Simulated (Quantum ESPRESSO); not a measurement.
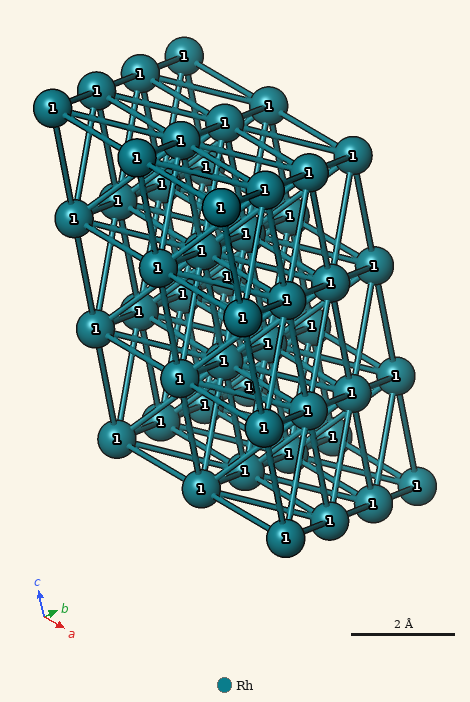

*The input geometry (ball-and-stick view of the reduced cell, repeated 2 × 3 × 3, seen slightly off an axis; atoms are numbered from 1 in the order of the input).*

**Run report: Rh, band-structure run (part 1 of 3)**

- system: Rh (1 atom in the cell)
- method: Kohn-Sham DFT of a periodic cell, PBE, spin-orbit coupling, PseudoDojo 0.4 FR PBE standard (Quantum ESPRESSO 7.5)

The structure derives from an entry of the Crystallography Open Database.

### Output
```
This program is part of the open-source Quantum ESPRESSO suite
     for quantum simulation of materials; please cite
         "P. Giannozzi et al., J. Phys.:Condens. Matter 21 395502 (2009);
         "P. Giannozzi et al., J. Phys.:Condens. Matter 29 465901 (2017);
         "P. Giannozzi et al., J. Chem. Phys. 152 154105 (2020);
          URL
     in publications or presentations arising from this work. More details at

     Fixed quantization axis for GGA:     0.577382    0.577382    0.577288
     Message from routine setup:
     using ibrav=0 with symmetry is DISCOURAGED, use correct ibrav instead

     G-vector sticks info
     --------------------
     sticks:   dense  smooth     PW     G-vecs:    dense   smooth      PW
     Sum         627     627    201                10275    10275    1843

     Using Slab Decomposition

     bravais-lattice index     =            0
     lattice parameter (alat)  =       5.1296  a.u.
     unit-cell volume          =      92.2598 (a.u.)^3
     number of atoms/cell      =            1
     number of atomic types    =            1
     number of electrons       =        17.00
     number of Kohn-Sham states=           36
     kinetic-energy cutoff     =      88.0000  Ry
     charge density cutoff     =     352.0000  Ry
     scf convergence threshold =      1.0E-04
     mixing beta               =       0.3000
     number of iterations used =            8  local-TF  mixing
     Exchange-correlation= PBE
                           (   1   4   3   4   0   0   0)
     Noncollinear calculation with spin-orbit

     celldm(1)=   5.129590  celldm(2)=   0.000000  celldm(3)=   0.000000
     celldm(4)=   0.000000  celldm(5)=   0.000000  celldm(6)=   0.000000

     crystal axes: (cart. coord. in units of alat)
               a(1) = (  -0.015598   0.715078   0.698871 )
               a(2) = (   0.687161  -0.005402   0.688675 )
               a(3) = (   0.682977   0.700698  -0.001218 )

     reciprocal axes: (cart. coord. in units 2 pi/alat)
               b(1) = ( -0.705951  0.689332  0.709807 )
               b(2) = (  0.717687 -0.698267  0.730477 )
               b(3) = (  0.725972  0.718287 -0.718742 )

     PseudoPot. # 1 for Rh read from file:
     Rh.upf
     Pseudo is Norm-conserving + core correction, Zval = 17.0
     Generated using ONCVPSP code by D. R. Hamann
     Using radial grid of 1568 points, 10 beta functions with:
                l(1) =   0
                l(2) =   0
                l(3) =   1
                l(4) =   1
                l(5) =   1
                l(6) =   1
                l(7) =   2
                l(8) =   2
                l(9) =   2
               l(10) =   2

     atomic species   valence    mass     pseudopotential
     Rh               17.00   102.90550     Rh( 1.00)

      2 Sym. Ops., with inversion, found

   Cartesian axes

     site n.     atom                  positions (alat units)
         1        Rh     tau(   1) = (   0.0000000   0.0000000   0.0000000  )

     number of k points=    63  Fermi-Dirac smearing, width (Ry)=  0.0037
                       cart. coord. in units 2pi/alat
        k(    1) = (   0.0000000   0.0000000   0.0000000), wk =   0.0080000
        k(    2) = (   0.1451945   0.1436575  -0.1437484), wk =   0.0160000
        k(    3) = (   0.2903889   0.2873150  -0.2874967), wk =   0.0160000
        k(    4) = (   0.1435374  -0.1396534   0.1460954), wk =   0.0160000
        k(    5) = (   0.2887318   0.0040041   0.0023470), wk =   0.0160000
        k(    6) = (   0.4339263   0.1476616  -0.1414014), wk =   0.0160000
        k(    7) = (  -0.1468516  -0.4269683   0.4335921), wk =   0.0160000
        k(    8) = (  -0.0016571  -0.2833108   0.2898437), wk =   0.0160000
        k(    9) = (   0.2870747  -0.2793067   0.2921907), wk =   0.0160000
        k(   10) = (   0.4322692  -0.1356492   0.1484424), wk =   0.0160000
        k(   11) = (   0.5774637   0.0080082   0.0046940), wk =   0.0160000
        k(   12) = (  -0.0033142  -0.5666217   0.5796874), wk =   0.0160000
        k(   13) = (   0.1418802  -0.4229642   0.4359391), wk =   0.0160000
        k(   14) = (  -0.1411903   0.1378663   0.1419613), wk =   0.0160000
        k(   15) = (   0.0040042   0.2815238  -0.0017870), wk =   0.0160000
        k(   16) = (   0.1491987   0.4251813  -0.1455354), wk =   0.0160000
        k(   17) = (  -0.4315792  -0.1494486   0.4294580), wk =   0.0160000
        k(   18) = (  -0.2863847  -0.0057912   0.2857097), wk =   0.0160000
        k(   19) = (   0.0023471  -0.0017870   0.2880567), wk =   0.0160000
        k(   20) = (   0.1475416   0.1418704   0.1443083), wk =   0.0160000
        k(   21) = (   0.2927360   0.2855279   0.0005600), wk =   0.0160000
        k(   22) = (  -0.2880419  -0.2891020   0.5755534), wk =   0.0160000
        k(   23) = (  -0.1428474  -0.1454445   0.4318050), wk =   0.0160000
        k(   24) = (   0.1458844  -0.1414404   0.4341520), wk =   0.0160000
        k(   25) = (   0.2910789   0.0022171   0.2904037), wk =   0.0160000
        k(   26) = (   0.4362734   0.1458746   0.1466553), wk =   0.0160000
        k(   27) = (  -0.1445045  -0.4287554   0.7216488), wk =   0.0160000
        k(   28) = (   0.0006900  -0.2850979   0.5779004), wk =   0.0160000
        k(   29) = (  -0.4282650   0.4171730  -0.1502294), wk =   0.0160000
        k(   30) = (  -0.2830705   0.5608305  -0.2939778), wk =   0.0160000
        k(   31) = (  -0.1378760   0.7044880  -0.4377261), wk =   0.0160000
        k(   32) = (  -0.7186539   0.1298581   0.1372673), wk =   0.0160000
        k(   33) = (  -0.5734595   0.2735156  -0.0064810), wk =   0.0160000
        k(   34) = (  -0.2847276   0.2775197  -0.0041340), wk =   0.0160000
        k(   35) = (  -0.1395332   0.4211772  -0.1478824), wk =   0.0160000
        k(   36) = (   0.0056613   0.5648347  -0.2916308), wk =   0.0160000
        k(   37) = (  -0.5751166  -0.0097953   0.2833627), wk =   0.0160000
        k(   38) = (  -0.4299221   0.1338622   0.1396143), wk =   0.0160000
        k(   39) = (  -0.2823805   0.2757326   0.2839226), wk =   0.0160000
        k(   40) = (  -0.1371861   0.4193901   0.1401743), wk =   0.0160000
        k(   41) = (   0.0080084   0.5630476  -0.0035741), wk =   0.0160000
        k(   42) = (  -0.5727695  -0.0115823   0.5714194), wk =   0.0160000
        k(   43) = (  -0.4275750   0.1320752   0.4276710), wk =   0.0160000
        k(   44) = (  -0.1388432   0.1360793   0.4300180), wk =   0.0160000
        k(   45) = (   0.0063513   0.2797368   0.2862696), wk =   0.0160000
        k(   46) = (   0.1515458   0.4233943   0.1425213), wk =   0.0160000
        k(   47) = (  -0.4292321  -0.1512357   0.7175147), wk =   0.0160000
        k(   48) = (  -0.2840377  -0.0075782   0.5737664), wk =   0.0160000
        k(   49) = (   0.0046942  -0.0035741   0.5761134), wk =   0.0160000
        k(   50) = (   0.1498886   0.1400834   0.4323650), wk =   0.0160000
        k(   51) = (   0.2950831   0.2837409   0.2886167), wk =   0.0160000
        k(   52) = (  -0.2856948  -0.2908890   0.8636101), wk =   0.0160000
        k(   53) = (  -0.1405003  -0.1472316   0.7198617), wk =   0.0160000
        k(   54) = (  -0.5694553   0.5550394  -0.0082681), wk =   0.0160000
        k(   55) = (  -0.4242608   0.6986969  -0.1520164), wk =   0.0160000
        k(   56) = (  -0.2790663   0.8423543  -0.2957648), wk =   0.0160000
        k(   57) = (  -0.8598442   0.2677244   0.2792286), wk =   0.0160000
        k(   58) = (  -0.7146497   0.4113819   0.1354803), wk =   0.0160000
        k(   59) = (  -0.4259179   0.4153860   0.1378273), wk =   0.0160000
        k(   60) = (  -0.2807234   0.5590435  -0.0059211), wk =   0.0160000
        k(   61) = (  -0.1355290   0.7027010  -0.1496694), wk =   0.0160000
        k(   62) = (  -0.7163068   0.1280710   0.4253240), wk =   0.0160000
        k(   63) = (  -0.5711124   0.2717285   0.2815756), wk =   0.0160000

     Dense  grid:    10275 G-vectors     FFT dimensions: (  32,  30,  30)

     Generating pointlists ...
     new r_m :   0.4013 (alat units)  2.0586 (a.u.) for type    1

     Initial potential from superposition of free atoms

     starting charge      16.9994, renormalised to      17.0000

 ==============================================================================
     atom number    1 relative position :    0.0000   0.0000   0.0000
     charge :    15.310564  (integrated on a sphere of radius 0.401)
     magnetization :          0.312053    0.312053    0.312003
     magnetization/charge:    0.020382    0.020382    0.020378
     polar coord.: r, theta, phi [deg] :     0.540463   54.740000   45.000000

 ==============================================================================
     Starting wfcs are   20 randomized atomic wfcs +   16 random wfcs

     Self-consistent Calculation

     iteration #  1     ecut=    88.00 Ry     beta= 0.30
     Davidson diagonalization with overlap
     ethr =  1.00E-02,  avg # of iterations =  6.1

     Threshold (ethr) on eigenvalues was too large:
     Diagonalizing with lowered threshold

     Davidson diagonalization with overlap
     ethr =  6.06E-04,  avg # of iterations =  1.0

     total energy              =    -234.56412963 Ry
     estimated scf accuracy    <       0.10296973 Ry

     total magnetization       =     0.27     0.27     0.27 Bohr mag/cell
     absolute magnetization    =     0.48 Bohr mag/cell

     iteration #  2     ecut=    88.00 Ry     beta= 0.30
     Davidson diagonalization with overlap
     ethr =  6.06E-04,  avg # of iterations =  1.0

     total energy              =    -234.54500452 Ry
     estimated scf accuracy    <       0.04562763 Ry

     total magnetization       =     0.27     0.28     0.27 Bohr mag/cell
     absolute magnetization    =     0.48 Bohr mag/cell

     iteration #  3     ecut=    88.00 Ry     beta= 0.30
     Davidson diagonalization with overlap
     ethr =  2.68E-04,  avg # of iterations =  1.8

     total energy              =    -234.55298132 Ry
     estimated scf accuracy    <       0.00037403 Ry

     total magnetization       =     0.28     0.28     0.28 Bohr mag/cell
     absolute magnetization    =     0.50 Bohr mag/cell

     iteration #  4     ecut=    88.00 Ry     beta= 0.30
     Davidson diagonalization with overlap
     ethr =  2.20E-06,  avg # of iterations =  3.7

 ==============================================================================
     atom number    1 relative position :    0.0000   0.0000   0.0000
     charge :    15.077583  (integrated on a sphere of radius 0.401)
     magnetization :          0.284051    0.287814    0.285051
     magnetization/charge:    0.018839    0.019089    0.018906
     polar coord.: r, theta, phi [deg] :     0.494748   54.819514   45.377086

 ==============================================================================

     End of self-consistent calculation

          k = 0.0000 0.0000 0.0000 (  1285 PWs)   bands (ev):

   -56.2287 -55.8199 -26.3183 -26.1699 -22.4654 -22.3101 -22.1829 -22.0308
    14.8235  14.8708  19.2410  19.5572  19.5974  19.7424  20.0292  20.1736
    21.5813  21.8674  21.9124  22.2199  38.9730  39.0060  43.6705  43.7127
    44.6551  44.6986  45.0317  45.0785  50.0400  50.0884  54.4062  54.5477
    55.0532  55.1799  55.6422  55.7499

          k = 0.1452 0.1437-0.1437 (  1300 PWs)   bands (ev):

   -56.1870 -55.7777 -26.4216 -26.2679 -22.6333 -22.4338 -22.2819 -22.1404
    16.1993  16.2716  19.2602  19.5653  19.6203  19.9390  20.2970  20.6541
    21.5113  21.6860  21.8781  22.0573  39.7216  39.7857  40.5454  40.6102
    45.8292  45.8962  46.9125  46.9857  49.3658  49.4571  50.5972  50.7263
    51.5473  51.6786  58.1708  58.1891

          k = 0.2904 0.2873-0.2875 (  1280 PWs)   bands (ev):

   -56.1188 -55.7089 -26.5985 -26.4344 -22.9195 -22.7062 -22.3892 -22.2373
    16.6475  16.8879  19.2430  19.5284  19.9742  20.3063  22.2986  22.3758
    22.8598  22.9659  23.2889  23.3916  33.3472  33.5599  38.8277  38.8518
    44.4543  44.5634  45.5089  45.6198  50.2341  50.3149  51.0670  51.1504
    52.8484  52.9167  60.4069  60.5703

          k = 0.1435-0.1397 0.1461 (  1296 PWs)   bands (ev):

   -56.1885 -55.7792 -26.4177 -26.2657 -22.6241 -22.4319 -22.2866 -22.1323
    16.1735  16.2455  19.2120  19.5313  19.6984  19.9649  20.2620  20.5402
    21.5760  21.7068  21.9359  22.0957  39.5310  39.6079  40.5234  40.5763
    46.1711  46.2379  46.7978  46.8680  49.2950  49.3882  50.5968  50.7367
    51.5380  51.6570  57.8874  57.9056

          k = 0.2887 0.0040 0.0023 (  1300 PWs)   bands (ev):

   -56.1738 -55.7644 -26.4464 -26.3020 -22.6340 -22.4781 -22.3739 -22.1638
    16.6603  16.7267  18.4383  18.8171  20.4189  20.4986  20.8122  20.9204
    21.0402  21.2206  22.1518  22.4847  41.5474  41.6336  41.8433  41.8812
    42.7694  42.8641  43.5071  43.5913  50.8879  51.0000  51.6074  51.7293
    51.9773  52.0590  56.4982  56.6339

          k = 0.4339 0.1477-0.1414 (  1294 PWs)   bands (ev):

   -56.1142 -55.7042 -26.5917 -26.4416 -22.8694 -22.6754 -22.4966 -22.2886
    17.3808  17.6367  18.4937  18.7459  19.8499  20.1254  20.7892  21.1354
    23.1450  23.5243  24.1902  24.4428  35.8557  36.0022  40.3403  40.4086
    41.0451  41.1534  43.9589  44.0843  51.1720  51.2784  51.3873  51.4815
    53.1136  53.2006  57.3681  57.5060

          k =-0.1469-0.4270 0.4336 (  1290 PWs)   bands (ev):

   -56.0920 -55.6819 -26.6501 -26.4900 -22.9724 -22.7399 -22.5223 -22.3479
    17.5144  17.7986  18.7912  19.0508  20.2251  20.3786  20.5647  20.7703
    22.8242  23.2304  27.6183  27.8195  31.9297  32.1532  38.5102  38.6153
    41.4512  41.5377  42.9585  43.0651  50.9338  51.0154  51.7179  51.8214
    57.9781  58.1251  60.6762  60.7532

          k =-0.0017-0.2833 0.2898 (  1292 PWs)   bands (ev):

   -56.1382 -55.7285 -26.5413 -26.3804 -22.8187 -22.5817 -22.3956 -22.2671
    17.8380  17.9724  18.6410  18.9538  19.6965  19.9866  20.6605  20.8610
    20.9793  21.2708  23.9742  24.3303  37.9517  38.0572  39.4272  39.5808
    43.1872  43.2628  45.6372  45.6881  47.9623  48.0653  52.4779  52.6079
    54.2723  54.4076  56.2844  56.3893

          k = 0.2871-0.2793 0.2922 (  1282 PWs)   bands (ev):
```

The PBE band structure with spin-orbit coupling behind this needed 66 s of wall time on one thread of Arm Neoverse V2. The host was shared with other jobs.
